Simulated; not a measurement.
**Geometry relaxation of CoB15N16 (charge +1) (part 1 of 2)**

System: CoB15N16 (defect cell, 32 atoms in the cell, total charge +1).
Method: DFT PBE+D3(BJ), scalar-relativistic, plane waves, PAW, spin-polarised.

The structure derives from a Materials Project entry. It belongs to a series of runs on one base structure; here: Co on a B site (a), charge +1, atoms relaxed at the host's cell, started again with a moment of 3 μB. Figures and captions count atoms from 1; the log counts them from 0 in places.

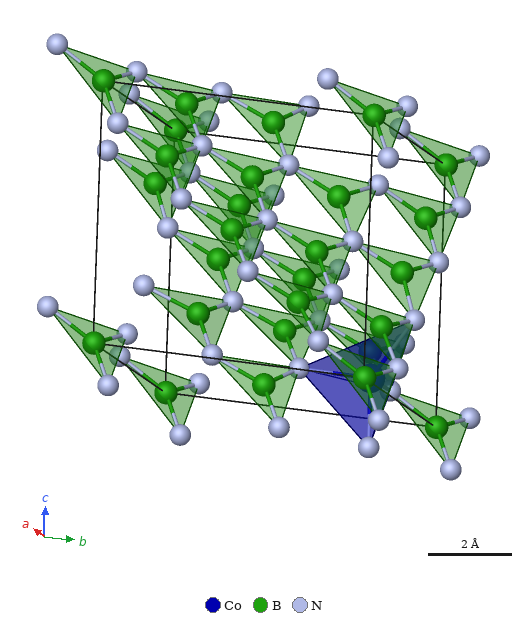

*The structure as given in the input (polyhedral view of the cell of the calculation, seen at an oblique angle; polyhedra are completed across the faces of the cell). An atom can appear more than once, as a periodic image.*

## Summary

```csv
quantity,value
outcome,converged
electrons treated,141
free energy,−13653.7307 eV
Fermi energy,6.187 eV
gap on the k-point mesh,0.81 eV
net moment of the cell,1.00 μB
integrated absolute moment,1.20 μB
final volume,286.74 Å³
largest force (length of the vector) at the end,0.004 eV/Å
hardware,"4 threads of Arm Neoverse V2, 24 GiB of memory available, shared host"
wall time,28 s (CPU time 1.8 min)
peak memory,0.95 GiB
```

## Remarks

The cell is charged and computed with a neutralising background, so its energy and pressure depend on the cell and aren't those of a real crystal. Semilocal DFT without U tends to delocalise the d electrons of such compounds and to underestimate the gap.

## Input
```yaml
crystal:
  lattice:
    - [-5.0122276274, 2.8938109699, 3.2948837584]
    - [0.0, -5.7876219398, 3.2948837584]
    - [5.0122276274, 2.8938109699, 3.2948837584]
  atoms:
    - { symbol: Co, position: [0.3497979641, 0.8485894592, 1.1000947985], spin: 3.0 }
    - { symbol: B, position: [0.5040937743, 0.498724785, 1.0001019452] }
    - { symbol: B, position: [0.7436752301, 0.2425185975, 0.9923222693] }
    - { symbol: B, position: [0.9999265094, 0.7486688202, 0.2544650998] }
    - { symbol: B, position: [0.99995277, 1.0030063902, 1.0001768182] }
    - { symbol: B, position: [0.2497800788, 0.4987330345, 0.2544275951] }
    - { symbol: B, position: [0.4901160065, 0.2436394017, 0.24044497] }
    - { symbol: B, position: [0.7436690296, 0.7408351723, 0.4939949944] }
    - { symbol: B, position: [0.7448226357, 0.9889940307, 0.2404753626] }
    - { symbol: B, position: [0.9957740154, 0.4946189188, 0.4973421148] }
    - { symbol: B, position: [0.2419949956, 0.2425191371, 0.494002231] }
    - { symbol: B, position: [0.5041173892, 0.74864476, 0.7502294137] }
    - { symbol: B, position: [0.4901375888, 0.988984783, 0.4951413796] }
    - { symbol: B, position: [0.7470130262, 0.4946155059, 0.746097689] }
    - { symbol: B, position: [0.9957967886, 0.2458793543, 0.746124074] }
    - { symbol: B, position: [0.2498297015, 1.0029901687, 0.7502624066] }
    - { symbol: "N", position: [0.5598261552, 0.0586719054, 0.3101540025] }
    - { symbol: "N", position: [0.8257320648, 0.825658708, 0.327719171] }
    - { symbol: "N", position: [0.0831421601, 0.5819897455, 0.3349675686] }
    - { symbol: "N", position: [0.3268179066, 0.0762433102, 0.5760665729] }
    - { symbol: "N", position: [0.3267884297, 0.324556185, 0.3276975006] }
    - { symbol: "N", position: [0.5773826661, 0.8256479463, 0.5760477573] }
    - { symbol: "N", position: [0.8274150883, 0.576117345, 0.5777419264] }
    - { symbol: "N", position: [0.0831827006, 0.0835222595, 0.8335111576] }
    - { symbol: "N", position: [0.077278129, 0.3262655893, 0.5777495292] }
    - { symbol: "N", position: [0.3524994724, 0.8513378973, 0.8365718838] }
    - { symbol: "N", position: [0.5846304457, 0.5819782667, 0.8334592646] }
    - { symbol: "N", position: [0.8257452296, 0.0762491276, 0.0771526923] }
    - { symbol: "N", position: [0.8274237022, 0.3262667327, 0.8276069721] }
    - { symbol: "N", position: [0.0862862178, 0.8513828408, 0.1028697158] }
    - { symbol: "N", position: [0.3524611875, 0.5850522311, 0.102787897] }
    - { symbol: "N", position: [0.577364302, 0.324548679, 0.0771105394] }
  host:
    lattice:
      - [1.2530569068, 0.7234527425, 3.2948837584]
      - [-1.2530569068, 0.7234527425, 3.2948837584]
      - [0.0, -1.446905485, 3.2948837584]
    atoms:
      - { symbol: B, position: [0.9996975441, 0.9996975441, 0.9996975441] }
      - { symbol: "N", position: [0.3327354559, 0.3327354559, 0.3327354559] }
total_charge: 1
basis:
  ecutwfc: 420
  xc_grid: 2
kpoints:
  mp_grid: { grid: [2, 2, 2], shift: [0.5, 0.5, 0.5] }
hamiltonian:
  xc: pbe
  dispersion: d3bj
scf:
  occupations: { method: gaussian, width: 0.01 }
output:
  forces: true
  stress: false
  eigenvalues: true
  populations: true
  charged_corrections:
    defect_position: [0.24969754, 0.74969754, 0.99969754]
    epsilon: [[6.5997, 0.0, 0.0], [0.0, 6.5997, 0.0], [0.0, 0.0, 3.0904]]
  write_density: true
  write_potential: true
  elf: true
  volumetric_format: npy
magnetization:
  spin_polarized: true
relax:
  adjacent_minimum: "off"
  f_tol: 0.025
  max_steps: 45
```

Launched with:
```bash
dft run input.yaml --threads 4 --pin off --max-ram 10240MiB --backend cpu --events-out ev --progress --plain --runs-dir out
```

## What the program printed
```
Engine: dft, aarch64-unknown-linux-gnu
Pseudopotentials: kind: paw
Pseudopotential: Co, paw, valence charge 17, recommended cutoff 420 eV (normal), Co.paw
Pseudopotential: B, paw, valence charge 3, recommended cutoff 420 eV (normal), B.paw
Pseudopotential: N, paw, valence charge 5, recommended cutoff 420 eV (normal), N.paw
Functional definition: PBE
  parameter kappa = 0.804
  parameter beta = 0.06672455060314922
  exchange = pbe_x(kappa = kappa, mu = beta*pi^2/3)
  correlation = pbe_c(beta = beta)
Crystal: 32 atoms, lattice volume = 286.743 Å³
Basis set: ecut = 420 eV, 5603 PW (Γ), exchange–correlation on 90×90×90 points (8 copies of the dense FFT grid, shifted against one another)
Bands: 104, of which v1, the nominal top of the filled ones, is band 71 counted from 1 (70 counted from 0)
Symmetry: 1 space group operations
Space group: P1 (ITA 1), of the structure as read, at distance tolerance 6.6e-5 Å
Magnetic group: BNS 1.1 (UNI 1), of the structure as read, at distance tolerance 6.6e-5 Å
k-points: 4 of 8 (time reversal used)
Non-local potential: Co, projectors of the file, l = 0: 3, l = 1: 2, l = 2: 3, l = 3: 1
Non-local potential: B, projectors of the file, l = 0: 2, l = 1: 2, l = 2: 1
Non-local potential: N, projectors of the file, l = 0: 2, l = 1: 2, l = 2: 1
PAW form: soft (Blöchl's): semilocal exchange-correlation on the pseudo side does not see the compensation charge
PAW one-centre angular grid: Co, 590 points (default); XC on 64 Gauss nodes
PAW one-centre angular grid: B, 110 points (default); XC on 64 Gauss nodes
PAW one-centre angular grid: N, 110 points (default); XC on 64 Gauss nodes
Initial density: superposition of atomic densities (chi_scale 0.1, normalization cell, long waves kept (reshape's long-wave potential 0.28 eV rms))
Starting moments: Σ|m| = 3 μB on 1 of 32 sites
Initial wavefunctions: pseudopotential atomic-orbital guess
Functional: x = pbe(κ = 0.804, μ = 0.2195149727645171), c = pbe(β = 0.06672455060314922)
SCF iter   1: F=—  HF=-13674.168752 eV  |F-HF|=—  |Δ(HF+E_count)|=         —  Δρ=9.11e-2 (↑8.69e-2 ↓9.11e-2)  dr2=8.79e1  dr2_m=6.85e-1  M=4.000 μB ∫|m|=4.000 μB  β_m=0.30  ethr=3.10e-3  ⟨swp⟩=7.0  Hψ=4028  notcnv=0  defer=47
Mixer restart at iter 1: flushing history
preconditioner: auto → Resta (q_TF=auto, 2.424 Å⁻¹)  ε∞=3.4  [insulator: Δε(μ)=0.013 eV  Ē_g=16.176 eV  σ=0.010 eV  W_gap=0.54  n_scr=74 (ndim 8)  ℏωp=25.3 eV  f_vac=0.000  D(μ)=54.10/eV (n_scr^D=966)  ε∞_Penn≈3.4]
spin=Collinear: Resta preconditioning applied to the charge; magnetization (m = ρ↑ − ρ↓) channel mixes plain (no charge-response kernel on spin).
SCF iter   2: F=—  HF=-13660.831402 eV  |F-HF|=—  |Δ(HF+E_count)|=    1.33e1  Δρ=4.50e-2 (↑4.50e-2 ↓4.38e-2)  dr2=2.24e1  dr2_m=1.09e-1  M=3.761 μB ∫|m|=3.768 μB  β_m=0.40  ethr=3.10e-3  ⟨swp⟩=3.0  Hψ=1626  notcnv=0  defer=219
SCF iter   3: F=—  HF=-13654.039329 eV  |F-HF|=—  |Δ(HF+E_count)|=    6.79e0  Δρ=3.37e-2 (↑2.19e-2 ↓3.37e-2)  dr2=7.61e0  dr2_m=2.77e-1  M=3.612 μB ∫|m|=3.633 μB  β_m=0.42  ethr=3.10e-3  ⟨swp⟩=2.5  Hψ=1572  notcnv=0  defer=201
SCF iter   4: F=—  HF=-13652.995975 eV  |F-HF|=—  |Δ(HF+E_count)|=    1.04e0  Δρ=2.14e-2 (↑2.14e-2 ↓1.63e-2)  dr2=1.05e0  dr2_m=6.08e-1  M=2.500 μB ∫|m|=2.669 μB  β_m=0.62  ethr=3.10e-3  ⟨swp⟩=2.5  Hψ=1314  notcnv=0  defer=201
SCF iter   5: F=—  HF=-13653.006456 eV  |F-HF|=—  |Δ(HF+E_count)|=   1.05e-2  Δρ=2.39e-2 (↑2.05e-2 ↓2.39e-2)  dr2=3.11e-1  dr2_m=1.19e0  M=1.292 μB ∫|m|=1.962 μB  β_m=0.81  ethr=7.41e-4  ⟨swp⟩=3.6  Hψ=1479  notcnv=0  defer=207
SCF iter   6: F=—  HF=-13653.478917 eV  |F-HF|=—  |Δ(HF+E_count)|=   4.72e-1  Δρ=1.58e-2 (↑1.53e-2 ↓1.58e-2)  dr2=1.56e-1  dr2_m=5.85e-1  M=1.000 μB ∫|m|=1.694 μB  β_m=0.39  ethr=2.20e-4  ⟨swp⟩=3.0  Hψ=1377  notcnv=0  defer=207
SCF iter   7: F=—  HF=-13653.757000 eV  |F-HF|=—  |Δ(HF+E_count)|=         —  Δρ=1.13e-2 (↑8.83e-3 ↓1.13e-2)  dr2=1.77e-1  dr2_m=2.35e-1  M=1.000 μB ∫|m|=1.370 μB  β_m=0.91  ethr=1.11e-4  ⟨swp⟩=2.9  Hψ=1263  notcnv=0  defer=207
Mixer restart at iter 7: flushing history
SCF iter   8: F=—  HF=-13653.755986 eV  |F-HF|=—  |Δ(HF+E_count)|=   1.01e-3  Δρ=6.41e-3 (↑6.41e-3 ↓3.02e-3)  dr2=1.45e-1  dr2_m=1.69e-2  M=1.000 μB ∫|m|=1.277 μB  β_m=0.92  ethr=1.11e-4  ⟨swp⟩=3.0  Hψ=1608  notcnv=0  defer=203
SCF iter   9: F=—  HF=-13653.784234 eV  |F-HF|=—  |Δ(HF+E_count)|=   2.82e-2  Δρ=8.77e-3 (↑5.67e-3 ↓8.77e-3)  dr2=3.89e-1  dr2_m=7.37e-3  M=1.000 μB ∫|m|=1.240 μB  β_m=0.69  ethr=1.03e-4  ⟨swp⟩=3.0  Hψ=1529  notcnv=0  defer=203  recentre
SCF iter  10: F=—  HF=-13653.735253 eV  |F-HF|=—  |Δ(HF+E_count)|=   4.90e-2  Δρ=3.14e-3 (↑3.14e-3 ↓2.03e-3)  dr2=5.00e-2  dr2_m=1.17e-3  M=1.000 μB ∫|m|=1.227 μB  β_m=0.53  ethr=1.03e-4  ⟨swp⟩=3.0  Hψ=1583  notcnv=0  defer=203
SCF iter  11: F=—  HF=-13653.730322 eV  |F-HF|=—  |Δ(HF+E_count)|=   4.93e-3  Δρ=4.95e-4 (↑4.95e-4 ↓3.56e-4)  dr2=8.43e-4  dr2_m=2.35e-4  M=1.000 μB ∫|m|=1.216 μB  β_m=0.77  ethr=3.54e-5  ⟨swp⟩=2.0  Hψ=1236  notcnv=0  defer=203
SCF iter  12: F=—  HF=-13653.730711 eV  |F-HF|=—  |Δ(HF+E_count)|=   3.89e-4  Δρ=2.19e-4 (↑1.57e-4 ↓2.19e-4)  dr2=1.75e-4  dr2_m=3.08e-5  M=1.000 μB ∫|m|=1.202 μB  β_m=0.72  ethr=5.98e-7  ⟨swp⟩=2.0  Hψ=1457  notcnv=0  defer=203
SCF iter  13: F=—  HF=-13653.730708 eV  |F-HF|=—  |Δ(HF+E_count)|=   2.88e-6  Δρ=1.40e-4 (↑8.99e-5 ↓1.40e-4)  dr2=8.17e-5  dr2_m=5.99e-6  M=1.000 μB ∫|m|=1.199 μB  β_m=0.86  ethr=1.24e-7  ⟨swp⟩=2.0  Hψ=1208  notcnv=0  defer=203
SCF iter  14: F=—  HF=-13653.730711 eV  |F-HF|=—  |Δ(HF+E_count)|=   2.22e-6  Δρ=4.10e-5 (↑3.31e-5 ↓4.10e-5)  dr2=1.62e-5  dr2_m=5.26e-7  M=1.000 μB ∫|m|=1.198 μB  β_m=0.70  ethr=5.79e-8  ⟨swp⟩=2.0  Hψ=1396  notcnv=0  defer=203
SCF iter  15: F=-13653.730703 eV  HF=-13653.730708 eV  |F-HF|=4.61e-6  |Δ(HF+E_count)|=   2.60e-6  Δρ=3.27e-5 (↑2.42e-5 ↓3.27e-5)  dr2=6.27e-6  dr2_m=1.18e-7  M=1.000 μB ∫|m|=1.197 μB  ethr=1.11e-8  ⟨swp⟩=22.2  Hψ=8804  notcnv=0
WARN: dispersion: an atom stands within reach of a switch of its C6 between two reference coordination numbers of its element: through that C6 alone, e_disp changes by 0.025 eV or more while the distances to its neighbours run over a stretch of 0.05 Å that contains this geometry (sites counted from 0 in the run's list of atoms or, in a supercell that it derives, in that cell's: here a list of 32) — site 0 (Co): coordination number 5.011 (about 4.67 to 5.35 with every neighbour 0.05 Å farther or nearer), switch near 5.352 between the references 2.926 (weight 1.00) and 7.779 (weight 0.00), e_disp changing by some 0.03 eV. This is how the published method behaves, and the energy and the forces stay consistent. Where you compare this geometry's total energy with another's, compare their components.e_disp too, and, where the geometries are yours to choose, keep both on one side of the switch, which a site's coordination number tells: a relaxation that ends in reach of it can search the other side under relax.adjacent_minimum: search, except where no move that the cell, the constraints and the symmetry allow carries the atom there
SCF 1 converged in 15 iterations: F = -13653.730703 eV  dr2 = 6.27e-6
  greatest PAW one-centre occupation: 1.000 electrons in one spin orbital (limit 2), on the Co atom at site 0 (counted from 0), in its partial waves of l = 1
relax step   1: F+E_penalty+E_count = -13653.73070347 eV  Δ(F+E_penalty+E_count) = +0.000e0 eV  max|allowed force component| = 3.059e-3 eV/Å  Δτ_max = 0.0000 Å  (15 SCF iters, dr2 threshold 1.56e-5 eV, accepted)
Initial density: handed on by an earlier stage of this run
Starting moments: Σ|m| = 3 μB on 1 of 32 sites; this step starts from the density that it was given
Initial wavefunctions: those handed on with the density
iter 1 solved again at ethr=7.92e-10 eV; its pass at ethr=3.10e-3 eV (dr2=1.12e-6 eV) is discarded
SCF iter   1: F=—  HF=-13653.730708 eV  |F-HF|=—  |Δ(HF+E_count)|=         —  Δρ=1.47e-5 (↑1.33e-5 ↓1.47e-5)  dr2=1.12e-6  dr2_m=7.88e-8  M=1.000 μB ∫|m|=1.197 μB  β_m=0.65  ethr=7.92e-10  ⟨swp⟩=1.0  Hψ=1984  notcnv=0
preconditioner: auto → Resta (q_TF=auto, 2.424 Å⁻¹)  ε∞=3.8  [insulator: Δε(μ)=0.807 eV  Ē_g=15.131 eV  σ=0.010 eV  W_gap=1.00  n_scr=74 (ndim 8)  ℏωp=25.3 eV  f_vac=0.028  D(μ)=0.00/eV (n_scr^D=0)  ε∞_Penn≈3.8]
spin=Collinear: Resta preconditioning applied to the charge; magnetization (m = ρ↑ − ρ↓) channel mixes plain (no charge-response kernel on spin).
SCF iter   2: F=—  HF=-13653.730708 eV  |F-HF|=—  |Δ(HF+E_count)|=   2.60e-7  Δρ=6.46e-6 (↑5.66e-6 ↓6.46e-6)  dr2=3.34e-7  dr2_m=3.27e-8  M=1.000 μB ∫|m|=1.197 μB  β_m=0.46  ethr=7.91e-10  ⟨swp⟩=2.0  Hψ=1396  notcnv=0
SCF iter   3: F=—  HF=-13653.730708 eV  |F-HF|=—  |Δ(HF+E_count)|=   3.47e-8  Δρ=4.47e-6 (↑3.51e-6 ↓4.47e-6)  dr2=8.53e-8  dr2_m=1.74e-8  M=1.000 μB ∫|m|=1.197 μB  β_m=0.63  ethr=2.37e-10  ⟨swp⟩=2.0  Hψ=1194  notcnv=0
iter 4 did not close the SCF: its close was put off for a magnetic moment that had not settled (scf_convergence_deferred on its scf_iter line)
SCF iter   4: F=-13653.730708 eV  HF=-13653.730708 eV  |F-HF|=4.45e-8  |Δ(HF+E_count)|=   7.09e-8  Δρ=3.51e-6 (↑2.45e-6 ↓3.51e-6)  dr2=8.05e-8  dr2_m=4.03e-9  M=1.000 μB ∫|m|=1.197 μB  β_m=0.61  ethr=6.05e-11  ⟨swp⟩=7.0  Hψ=4994  notcnv=0
SCF iter   5: F=-13653.730708 eV  HF=-13653.730708 eV  |F-HF|=1.55e-9  |Δ(HF+E_count)|=   6.91e-9  Δρ=7.57e-7 (↑6.36e-7 ↓7.57e-7)  dr2=4.96e-9  dr2_m=4.27e-10  M=1.000 μB ∫|m|=1.197 μB  ethr=5.71e-11  ⟨swp⟩=6.2  Hψ=4373  notcnv=0
WARN: dispersion: an atom stands within reach of a switch of its C6 between two reference coordination numbers of its element: through that C6 alone, e_disp changes by 0.025 eV or more while the distances to its neighbours run over a stretch of 0.05 Å that contains this geometry (sites counted from 0 in the run's list of atoms or, in a supercell that it derives, in that cell's: here a list of 32) — site 0 (Co): coordination number 5.011 (about 4.67 to 5.35 with every neighbour 0.05 Å farther or nearer), switch near 5.352 between the references 2.926 (weight 1.00) and 7.779 (weight 0.00), e_disp changing by some 0.03 eV. This is how the published method behaves, and the energy and the forces stay consistent. Where you compare this geometry's total energy with another's, compare their components.e_disp too, and, where the geometries are yours to choose, keep both on one side of the switch, which a site's coordination number tells: a relaxation that ends in reach of it can search the other side under relax.adjacent_minimum: search, except where no move that the cell, the constraints and the symmetry allow carries the atom there
SCF 2 converged in 5 iterations: F = -13653.730708 eV  dr2 = 4.96e-9
relax step   2: F+E_penalty+E_count = -13653.73070795 eV  Δ(F+E_penalty+E_count) = -4.481e-6 eV  max|allowed force component| = 3.073e-3 eV/Å  Δτ_max = 0.0000 Å  (5 SCF iters, accepted)
```

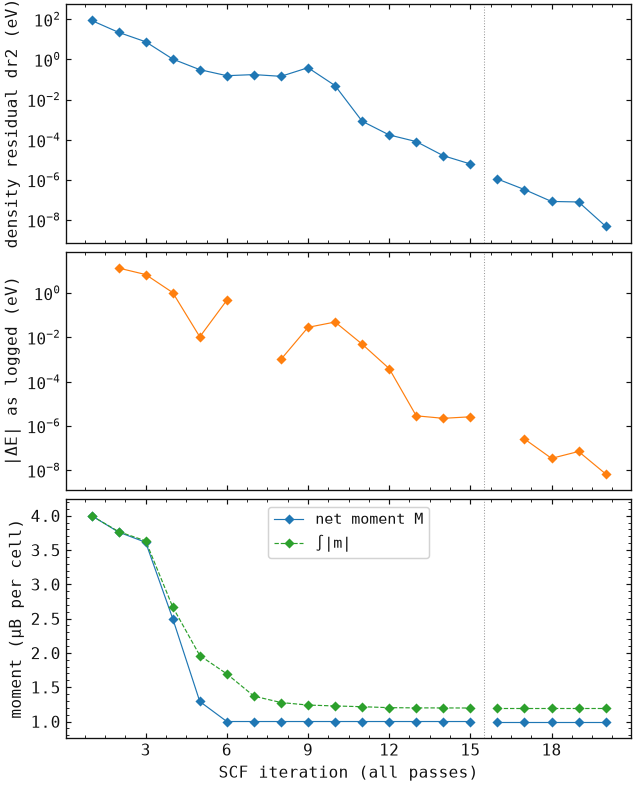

*Convergence of the self-consistent field: density residual dr2, size of the energy change and magnetic moment against the SCF iteration. The dotted lines part the SCF passes of the relaxation: geometry steps, rejected trials and re-solves on a re-selected basis.*

The passes take 15 and 5 iterations. The net moment goes from 4.0 to 1.0 μB per cell.

```
SCF converged after 5 iterations
Magnetization: 1.0000 μB (71.0000 up, 70.0000 down)
Absolute magnetization: 1.2021 μB (∫|ρ↑−ρ↓|, with the PAW one-centre terms)
Spin contamination: 0.0217 ħ² per cell (⟨S²⟩ above its minimum at these occupations)
Per-site moments (μB) at R_I (Å): [(0.6291591382723944, 0.7259938477782582), (-0.0005184619897713709, 0.5907925914842794), (0.00010940601329519245, 0.593192567323518), (-0.0005183422734975776, 0.5907867992820289), (-0.0005181482025930058, 0.5907891859190505), (-0.0005179815804213233, 0.5907919755791714), (0.002156609880933454, 0.5908523782522774), (0.00010930190053557129, 0.5931942373296832), (0.0021546227552632488, 0.5908507171881421), (6.286065072849067e-5, 0.595265649088569), (0.00010950592864570389, 0.5931928655151725), (-0.0005184350791545146, 0.5907875104570106), (0.002155748637423111, 0.5908509561091078), (6.287828871600961e-5, 0.5952646869602684), (6.275486322458555e-5, 0.5952668983987257), (-0.0005177852660549469, 0.590792712548682), (0.03417805892878297, 0.6111580191485124), (-0.0004344799140761507, 0.5908512582084214), (0.011449500489979362, 0.5933931418781503), (-0.0004309648006284175, 0.5908509561091078), (-0.0004297465322033502, 0.5908523782522774), (-0.0004313648133548013, 0.5908528929234196), (0.004249710232254396, 0.5931942373296832), (0.011446298590251446, 0.5933961330129338), (0.004251767281520165, 0.5931928655151725), (0.016284177035732143, 0.5907875104570106), (0.01145599445875353, 0.5933968151721793), (-0.00043446997551151173, 0.5908507171881421), (0.0042500862332680136, 0.593192567323518), (0.016263253653128935, 0.5907867992820289), (0.016278938990258403, 0.5907919755791714), (-0.00043021807811857574, 0.5908545939692225)]
Free energy (F): -13653.730708 eV
Harris-Foulkes:  -13653.730708 eV  (|F-HF|=1.55e-9)
Internal energy: -13653.730708 eV  (E = F + TS)
E sigma→0 (E₀):  -13653.730708 eV
Fermi energy:    6.187272 eV
--- Per-component energies (eV) ---
  E_band       = -705.895663
  E_kinetic    = 3323.345379
  E_local      = -10536.341785  (includes V_loc(G=0)·N_el)
  E_nonlocal   = 1367.364928
  E_hartree    = 3986.391999
  E_xc         = -1592.289710
  E_vxc        = -1984.613090  (∫ρ·V_xc dr)
  E_paw        = -4743.393664  (= ΣΔE_a)
  E_vpaw       = -848.443357  (= ΣTr[D̂ρ^β])
  E_aug_tail   = 0.001663  (compensation charges beyond the density's cutoff)
  E_ewald      = -5453.971940
  E_disp       = -4.837578  (pairwise vdW)
  E_smearing   = -0.000000  (= −TS)
  E_closure    = 0.000000  (closes the sum)
  E_deformation_potential = 14.299510  (in the stress; not in F)
  Σ components = -13653.730708   (vs F -13653.730708, Δ=0.00e0)
```
